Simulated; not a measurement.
# How much light does one layer of InGaSe₂ absorb?

A sheet of InGaSe₂, a = 3.943 Å in the plane. Its cell was built from a single layer of GaSe, with the Ga of the upper face replaced by In. The run used LDA, from independent transitions between the bands, on a mesh of 15 × 15 × 1 k-points, with Gaussian lines of 0.17 eV full width. The curve is for a free sheet in a vacuum, with light falling on it at a right angle.

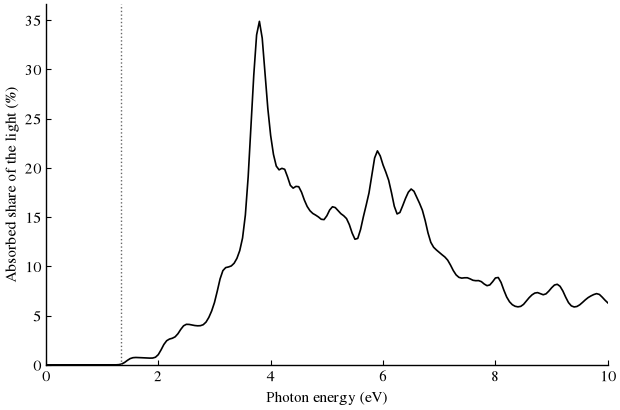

The dotted line marks the smallest vertical gap on the mesh, 1.34 eV. In the range drawn absorption is strongest at 3.8 eV, where the sheet takes up 34.9 % of the light. At 2 eV it absorbs 1.0 %.

The attraction between electron and hole, which binds excitons especially strongly in sheets, is left out. Local fields are left out too. LDA as a rule gives too small a gap, which the missing attraction, strong in sheets, offsets in part. Spin–orbit coupling, sizeable for In, isn't included. Whether the sheet is stable in this form isn't tested.

Unless a measurement is named, the values are calculated.

Measured cost: 90 s on 4 threads of Arm Neoverse V2, shared host (SCF and optical response, LDA, InGaSe2, 4 atoms, k-mesh 8×8×1, cutoff 420 eV, dense mesh 15×15×1).
